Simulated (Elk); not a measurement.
# BaMn2As2: which magnetic order is lowest

A self-consistent run ends on one state, which hangs on the start. Several orders of BaMn2As2 are started in Elk and their energies compared.

Program: Elk 11.2.3 (patched build). Level of theory: PBE; all-electron APW+lo, Dirac cores, scalar-relativistic bands. Results are calculated unless marked as measured.

The experiments to compare with:

For BaMn2As2, tetragonal ThCr2Si2-type (bulk crystal), “Pressure Induced Metallization of BaMn2As2” (2011, arxiv:1110.4969) quotes earlier work: moment (local ordered moment per Mn) about 3.88 μB [literature value quoted in the introduction, from another sample].

Report form: the programs' logs are mostly left out.

## Step 1: Starting point

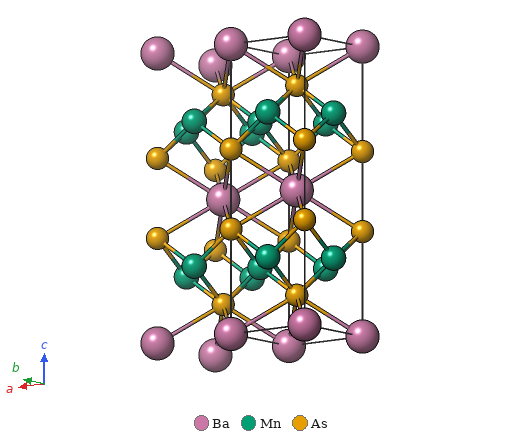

The cell as given, from a free direction (barium pink, manganese teal, arsenic orange). 2×1×1 cells are drawn. This picture shows the conventional cell, with its axes. Some periodic images of atoms are drawn too.

The cell comes from a database of computed structures and need not be the stable phase.

## Step 2: Order 1, typed as ferro ++

Parallel moments need no larger cell; this start tests for a ferromagnetic state only.

The last three numbers of an atom's line are a seed field in its sphere. It points against the wanted moment and shrinks by the factor reducebf each loop.

Input file elk.in:

```
tasks
  0

xctype
  20

rgkmax
  7.0

nempty
  8

swidth
  0.001837

reducebf
  0.5

epsengy
  1e-05

maxscl
  100

lmaxi
  3

spinpol
  .true.

sppath
  './'

avec
  -4.02859327759 4.02859327759 12.64318528189
  4.02859327759 -4.02859327759 12.64318528189
  4.02859327759 4.02859327759 -12.64318528189

atoms
  3
  'Ba.in'
  1
  0.0000000000 0.0000000000 0.0000000000   0.000000 0.000000 0.000000
  'Mn.in'
  2
  0.7500000000 0.2500000000 0.5000000000   0.000000 0.000000 -0.175000
  0.2500000000 0.7500000000 0.5000000000   0.000000 0.000000 -0.175000
  'As.in'
  2
  0.6380767200 0.6380767200 0.0000000000   0.000000 0.000000 0.000000
  0.3619232800 0.3619232800 0.0000000000   0.000000 0.000000 0.000000

ngridk
  12 12 12
```

Launch:

```console
> OMP_NUM_THREADS=4 elk
```

Run time: 24 min. Hardware: 4 threads of Arm Neoverse V2, shared host; peak memory 0.79 GiB; 1.6 h of CPU time.

Spin moment in the muffin-tin sphere by atom:

```csv
atom,spin moment in the muffin-tin sphere (μB)
Ba1,0.04
Mn2,3.66
Mn3,3.66
As4,-0.07
As5,-0.07
```

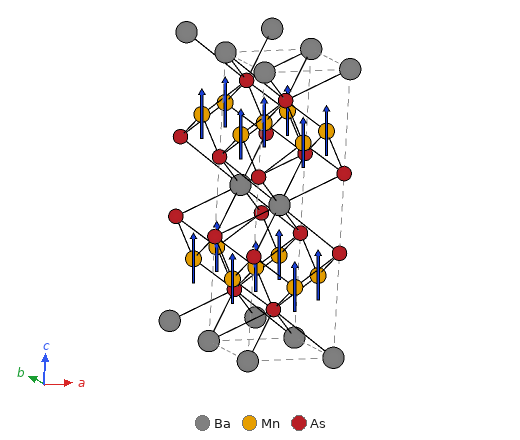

Spin moment in the muffin-tin sphere as arrows, the longest 3.66 μB. Up and down stand for the sign. Arrows give size and sign along the axis of quantisation, drawn up and down the page. 1×2×1 conventional cells are drawn. Some periodic images of atoms are drawn too.

This step gave:

```
density of states at the Fermi level : 4.562 states/eV/cell
moment between the spheres           : 0.5782 μB
magnetization                        : 7.794 μB
final state                          : ferromagnetic
```

After 25 cycles the largest moment stands at 3.66 μB.

## Step 3: Run 2 (antiferro +-)

Reversing part of the moments tests the sign of the couplings between them.

Edit elk.in of step 2 so:

```diff
@@ -46,3 +46,3 @@
   0.7500000000 0.2500000000 0.5000000000   0.000000 0.000000 -0.175000
-  0.2500000000 0.7500000000 0.5000000000   0.000000 0.000000 -0.175000
+  0.2500000000 0.7500000000 0.5000000000   0.000000 0.000000 0.175000
   'As.in'
```

Launch:

```console
> OMP_NUM_THREADS=4 elk
```

Run time: 18 min. Hardware: 4 threads; peak memory 0.75 GiB; 71 min of CPU time.

Spin moment in the muffin-tin sphere by atom:

```csv
atom,spin moment in the muffin-tin sphere (μB)
Ba1,0.00
Mn2,3.75
Mn3,-3.75
As4,0.00
As5,0.00
```

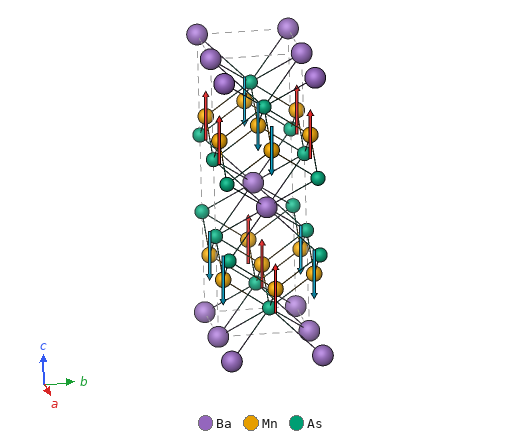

Spin moment in the muffin-tin sphere as arrows, the longest 3.75 μB. Up and down stand for the sign. Arrows give size and sign along the axis of quantisation, drawn up and down the page. The two directions have two colours. 2×1×1 conventional cells are drawn. Some periodic images of atoms are drawn too.

Numbers from this step:

```yaml
density_of_states_at_the_fermi_level: 0.06068 states/eV/cell
moment_between_the_spheres: 0 μB
magnetization: 0 μB
final_state: antiferromagnetic
```

It lies 392 meV a seeded atom under the first start, and its largest moment is 3.75 μB against 3.66 μB.

## Step 4: Run 3 (no spin polarisation)

This run holds no moments, which gives a state to set the others against.

Edit elk.in of step 3 so:

```diff
@@ -15,5 +15,2 @@
 
-reducebf
-  0.5
-
 epsengy
@@ -26,5 +23,2 @@
   3
-
-spinpol
-  .true.
 
@@ -45,4 +39,4 @@
   2
-  0.7500000000 0.2500000000 0.5000000000   0.000000 0.000000 -0.175000
-  0.2500000000 0.7500000000 0.5000000000   0.000000 0.000000 0.175000
+  0.7500000000 0.2500000000 0.5000000000   0.000000 0.000000 0.000000
+  0.2500000000 0.7500000000 0.5000000000   0.000000 0.000000 0.000000
   'As.in'
```

Launch:

```console
> OMP_NUM_THREADS=4 elk
```

Elapsed: 2.2 min, on 4 threads; peak memory 0.36 GiB; 8.8 min of CPU time.

Numbers from this step:

- density of states at the Fermi level: 11.03 states/eV/cell
- final state: non-magnetic (no spin polarisation)

It lies 810 meV a seeded atom over the first start.

## Step 5: Energies of the orders

These are free energies at a smearing of 0.05 eV, so its entropy term is in the differences. They are divided by the number of seeded atoms, so that cells of unlike size compare.

Orders:

```csv
start,final state,typed order kept,energy over the lowest (meV a seeded atom),largest sphere moment (μB),net moment (μB a primitive cell),DOS at the Fermi level (states/eV a primitive cell),mesh matched,CPU time (s)
ferro ++,ferromagnetic,yes,392.4,3.66,7.794,4.562,yes,5727
antiferro +-,antiferromagnetic,yes,0,3.749,0,0.06068,yes,4284
no spin polarisation,non-magnetic,-,1202,0,0,11.03,yes,525
```

## Step 6: What came out

```json
{"lowest state found": "antiferromagnetic (typed antiferro +-)", "largest site moment": "3.75 μB", "next state": "ferromagnetic, 392 meV a seeded atom higher", "energy gained by spin polarisation": "1202 meV a seeded atom"}
```

**Reading.** The lowest state found is antiferromagnetic, reached from the start antiferro +-, with moments up to 3.75 μB. The next state costs 392 meV a seeded atom. This is the lowest of 3 finished starts, no proof of the ground state. Computed site moments are spin alone, inside the muffin-tin sphere; measured ones also hold the orbital part and what lies outside the sphere, and fluctuations can lower them.

Comparison with the measured values:

```
        quantity  measured            PBE
moment (Mn) (μB)      3.88  3.75 (-3.4 %)
```

Measured values from arxiv:1110.4969 (2011).

How well it matches: The moment is off by -3.4 %. No cell relaxation is part of this session.

[Logs and program files are shortened in this print: banners, set-up blocks, solver, clock and traceback lines can be left out without a mark of their own.]

[Logs are printed without paths, hosts, clocks, repeated set-up lines and the standing remarks that a program may print on its own settings, such as how far it seeks lower states.]

[Hosts, paths, dates, database ids (printed as entryN), source tags and the programs' standing remarks are cut or masked in the printed files.]

[Where a cell is said to come from a database of computed structures, the database is the Materials Project.]
